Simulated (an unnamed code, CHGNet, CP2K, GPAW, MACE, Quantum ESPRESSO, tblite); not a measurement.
# P6_3/mmc (COD entry) MoS2, displaced supercell (54 atoms) in tblite

Wanted: tblite inputs and outputs for P6_3/mmc (COD entry) MoS2, displaced supercell (54 atoms), checked against a plane-wave reference.

Method: the method is named at each step, in tblite 0.8.0.

The database entry behind the starting cell differs from later determinations by our own check (about 0.3 % long), so it need not match the best structure at ambient conditions.

## 1. The structure

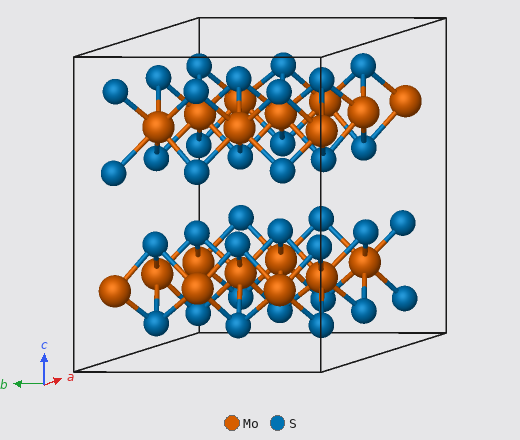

The cell as given, from a free direction (molybdenum orange, sulfur blue).

The cell holds 54 atoms: 18 Mo and 36 S. Its edges and angles: a = 9.507 Å, b = 9.507 Å, c = 12.324 Å, α = 90.0°, β = 90.0°, γ = 120.0°. It derives from MoS2 (P6_3/mmc (measured, COD)), repeated 3×3×1. P6_3/mmc (COD entry) MoS2 (cell 3.169, 3.169, 12.32, 90, 90, 120), 3 x 3 x 1 conventional cells; every coordinate displaced by a Gaussian of 0.05 Å. Then every atom was moved at random, 0.02 Å r.m.s. a Cartesian component.

The yardstick, on the same geometry:

* method: Kohn-Sham DFT, PBE, PAW, plane waves (unnamed code); cutoff 420 eV, Γ point, fermi-dirac smearing of 0.05 eV; PAW set soft_2
* r.m.s. force component: 1.188 eV/Å
* longest force: 4.817 eV/Å
* pressure: 4.597 GPa
* gap (highest filled to lowest empty level): 0.8354 eV
* SCF cycles: 12
* time: 11 s on 4 threads of Arm Neoverse V1, shared host
* CPU time: 42 s

## 2. GFN1-xTB

Method: GFN1-xTB tight binding, diagonalisation.

Input file run.py:

```python
import numpy as np
from ase.io import read
from tblite.ase import TBLite

atoms = read("structure.xyz")
atoms.calc = TBLite(method="GFN1-xTB", electronic_temperature=580, accuracy=1.0, max_iterations=250, mixer_damping=0.1, verbosity=1)
energy = atoms.get_potential_energy()
forces = atoms.get_forces()
print(f"energy {energy:.6f} eV")
print("forces (eV/A)")
for i, (a, f) in enumerate(zip(atoms, forces)):
    print(f"{i:4d} {a.symbol:2s} {f[0]:10.5f} {f[1]:10.5f} {f[2]:10.5f}")
stress = -atoms.get_stress(voigt=False) * 160.21766
print("stress (GPa, compression positive)")
for row in stress:
    print(" ".join(f"{x:10.4f}" for x in row))
print("charges (e)")
print(np.array2string(atoms.get_charges(), precision=4, suppress_small=True, max_line_width=110, threshold=100000))
```

Input file structure.xyz:

```xyz
54
Lattice="9.50700 0.00000 0.00000 -4.75350 8.23330 0.00000 0.00000 0.00000 12.32400" Properties=species:S:1:pos:R:3 pbc="T T T"
Mo 0.03418 1.85653 3.03429
Mo 1.55254 0.87940 9.11052
S 0.05590 1.74250 7.71396
S 1.53105 0.87890 1.51326
S 1.60564 1.01187 4.54386
S -0.00395 1.86361 10.79545
Mo -1.53766 4.59221 3.09111
Mo 0.02339 3.64620 9.21133
S -1.53229 4.63741 7.63891
S 0.02657 3.70210 1.47605
S 0.07729 3.76575 4.63752
S -1.56984 4.64103 10.80741
Mo -3.08640 7.37531 2.96799
Mo -1.62703 6.29024 9.25717
S -3.24374 7.33842 7.60982
S -1.63577 6.37965 1.56724
S -1.58681 6.45622 4.64800
S -3.08545 7.34962 10.78067
Mo 3.16664 1.82195 3.03836
Mo 4.75911 0.90352 9.32076
S 3.23756 1.78753 7.63607
S 4.69508 0.84449 1.56145
S 4.82870 0.83848 4.62754
S 3.17886 1.83487 10.75183
Mo 1.60649 4.52469 3.20202
Mo 3.17762 3.65954 9.26777
S 1.67152 4.57953 7.72604
S 3.14553 3.67872 1.56490
S 3.12153 3.65559 4.67363
S 1.60526 4.61411 10.77894
Mo 0.08975 7.35382 3.13005
Mo 1.64927 6.35989 9.23314
S -0.01935 7.32838 7.67415
S 1.53220 6.37661 1.45744
S 1.49887 6.41308 4.58983
S 0.06061 7.27997 10.81579
Mo 6.33485 1.77107 3.11354
Mo 7.96439 0.91225 9.23326
S 6.36056 1.82829 7.58000
S 7.98303 0.96494 1.50538
S 7.88991 0.99549 4.47053
S 6.28869 1.81643 10.79348
Mo 4.80227 4.60768 3.19155
Mo 6.37682 3.56617 9.22316
S 4.79566 4.53103 7.73960
S 6.31983 3.62487 1.49182
S 6.27001 3.67625 4.63912
S 4.77964 4.49011 10.81382
Mo 3.12001 7.30343 3.09221
Mo 4.81054 6.43087 9.26691
S 3.20933 7.33809 7.66158
S 4.73696 6.36829 1.57377
S 4.83811 6.41160 4.65231
S 3.13812 7.28211 10.77586
```

The run is started by

```sh
OMP_NUM_THREADS=1 python run.py > output.txt
```

Output:

```text
------------------------------------------------------------
  cycle        total energy    energy error   density error
------------------------------------------------------------
      1     -167.0157875725  -1.6706046E+02   8.5740340E-01
      2     -171.4452744610  -4.4294869E+00   6.0751628E-01
      3     -172.8488089499  -1.4035345E+00   4.5718178E-01
      4     -167.1887109439   5.6600980E+00   6.9421437E-01
      5     -172.9449687194  -5.7562578E+00   8.1048788E-02
      6     -172.9537940761  -8.8253568E-03   7.3680968E-02
      7     -172.9715641816  -1.7770105E-02   5.8519490E-02
      8     -172.9927414480  -2.1177266E-02   2.9081951E-02
      9     -172.9964656485  -3.7242005E-03   6.5400252E-03
     10     -172.9965298139  -6.4165396E-05   2.8634289E-03
     11     -172.9966172017  -8.7387730E-05   1.1317721E-03
     12     -172.9966178779  -6.7627923E-07   1.0834547E-03
     13     -172.9966252521  -7.3741253E-06   5.6729272E-04
     14     -172.9966273570  -2.1049198E-06   1.0228940E-04
     15     -172.9966273990  -4.1989836E-08   3.1583693E-05
     16     -172.9966274036  -4.6515254E-09   8.9392534E-06
------------------------------------------------------------
energy -4707.478009 eV
forces (eV/A)
   0 Mo   -0.46767    1.20283    0.00708
   1 Mo    2.15747    0.14220    3.15773
   2 S    -1.34874    1.37458   -2.54109
   3 S     0.68026    1.05521   -2.05797
   4 S    -0.24649   -1.04919    1.57057
   5 S     0.43204   -0.40810    0.43271
   6 Mo   -1.14510   -0.68840   -0.04730
   7 Mo   -0.05566    0.54832    0.35516
   8 S    -0.40851   -1.26363   -0.71831
   9 S     0.20267    0.04367    0.07460
  10 S    -1.62743   -1.60395    1.95406
  11 S     0.01658   -1.82900    1.10067
  12 Mo   -2.24891   -0.82860    3.38753
  13 Mo    0.75201    3.12029   -1.29259
  14 S     0.76765   -0.92913   -0.56694
  15 S     1.94023    0.05181   -1.86854
  16 S     0.23388   -0.06906    0.22230
  17 S    -0.45682    0.08984    0.74449
  18 Mo    0.53103    0.25796    0.48819
  19 Mo    0.43205   -0.28620   -2.51433
  20 S    -0.14551    0.31565    0.00126
  21 S     0.74164    0.67844   -1.35022
  22 S    -0.85705    1.20004    1.74722
  23 S    -0.85001   -0.40170    1.04746
[...]
46 S     1.64303   -0.71733    1.50279
  47 S     0.23016    0.58700    0.40169
  48 Mo    0.94251    0.06909   -1.06848
  49 Mo   -0.70899   -0.84855   -0.14387
  50 S     0.00874   -0.38862   -0.28702
  51 S     0.09033    0.23762   -0.73287
  52 S    -0.06534    1.08393    0.59091
  53 S     0.71489    0.40995    1.06142
stress (GPa, compression positive)
   10.9485    -0.7725     0.3094
   -0.7725    11.0411    -1.4786
    0.3094    -1.4786     6.0110
charges (e)
[ 0.4575  0.4658 -0.2233 -0.2186 -0.2402 -0.2277  0.4136  0.4022 -0.2238 -0.2173 -0.2279 -0.2143  0.4937
  0.458  -0.2125 -0.227  -0.2275 -0.2308  0.4159  0.4694 -0.2241 -0.2417 -0.2241 -0.2312  0.4789  0.48
 -0.2347 -0.2361 -0.2249 -0.2169  0.4872  0.4813 -0.2346 -0.2265 -0.2292 -0.2212  0.4816  0.4201 -0.2175
 -0.2237 -0.2425 -0.2209  0.4846  0.4355 -0.2308 -0.2267 -0.2296 -0.2254  0.4104  0.4288 -0.2248 -0.2299
 -0.2304 -0.2262]
```

Banners, paths, timers and routine set-up lines are dropped from the logs unmarked, and long logs keep their key lines alone; longer cuts are marked.

Compared with the plane-wave run:

```yaml
r_m_s_force_component: 1.216 eV/Å
r_m_s_difference_of_force_components: 387.5 meV/Å
longest_difference_of_force_vectors: 989 meV/Å
force_difference_over_r_m_s_force: 32.63 %
slope_of_forces_against_the_reference_s: 0.9707
correlation_of_force_components: 0.9483
pressure: 9.334 GPa
pressure_difference: 4.737 GPa
```

Length of the force difference by element (eV/Å):

```tsv
element	atoms	mean	most
Mo	18	0.27	0.53
S	36	0.79	0.99
```

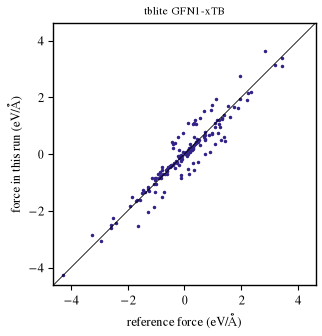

Force components against those of the reference; the line marks equality.

A closer look about Mo8, whose charge lies farthest from its element's mean: 13 atoms, nearest first, numbered in the order of the input, with positions taken from that point.

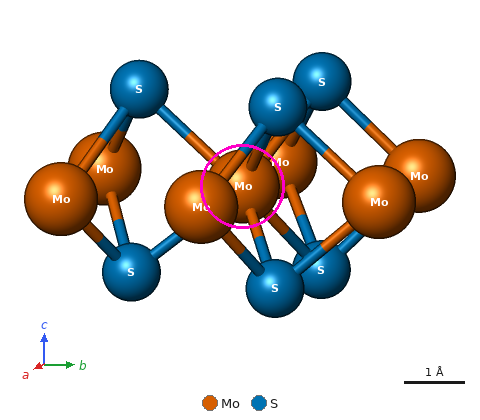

The atoms of the table, within 3.2 Å (arrows a, b, c point along x, y, z); some may hide others; the central atom is ringed.

```tsv
atom	x	y	z	distance (Å)	bonds	Mulliken charge (e)	Fx	Fy	Fz (eV/Å)
Mo8	0.00	0.00	0.00	0.00	6	0.40	-0.06	0.55	0.36
S6	-0.03	-1.78	1.58	2.38	3	-0.23	0.43	-0.41	0.43
S27	1.65	0.93	-1.49	2.41	3	-0.23	-0.42	-0.26	-1.51
S3	0.03	-1.90	-1.50	2.42	3	-0.22	-1.35	1.37	-2.54
S9	-1.56	0.99	-1.57	2.42	3	-0.22	-0.41	-1.26	-0.72
S30	1.58	0.97	1.57	2.43	3	-0.22	-0.13	-0.68	1.10
S12	-1.59	0.99	1.60	2.46	3	-0.21	0.02	-1.83	1.10
Mo14	-1.65	2.64	0.05	3.12	6	0.46	0.75	3.12	-1.29
Mo38	-1.57	-2.73	0.02	3.15	6	0.42	-1.37	-0.05	0.15
Mo44	-3.15	-0.08	0.01	3.15	6	0.44	0.59	1.30	-0.09
Mo26	3.15	0.01	0.06	3.15	6	0.48	0.34	-0.52	-0.57
Mo2	1.53	-2.77	-0.10	3.16	6	0.47	2.16	0.14	3.16
Mo32	1.63	2.71	0.02	3.16	6	0.48	-0.83	1.22	-0.82
```

Atoms are counted from 1 here, from 0 in the log.

Forces lie 33 % from the reference's.

The difference per atom is largest on S (0.79 eV/Å on average, against 0.27 on Mo).

## 3. Summary of results

| Item | Value |
| --- | --- |
| force difference from the reference | tblite GFN1-xTB, 33 % |

**Reading.** Tight binding differs by 33 % (tblite GFN1-xTB); it is another model, with fitted parameters of its own, and the xTB methods hold dispersion. Its pressure misses by +4.7 GPa. Periodic xTB results under one method name differ between programs and library versions. The reference's pressure of 4.6 GPa belongs to a cell and atoms that aren't relaxed at this level. The runs have no spin polarisation, so moments on Mo can't form, and no Hubbard term. The electronic-structure runs sample only Γ, in a cell whose shortest periodic width is 8 Å.

[Also dropped from logs without a mark: logging warnings of Python, and SIESTA's first energy breakdown and zero terms.]

[Logs are printed without paths, hosts, clocks, repeated set-up lines and the standing remarks that a program may print on its own settings, such as how far it seeks lower states.]

[Hosts, paths, dates, database ids (printed as entryN), source tags and the programs' standing remarks are cut or masked in the printed files.]

[This study's Quantum ESPRESSO runs used version 7.5.]
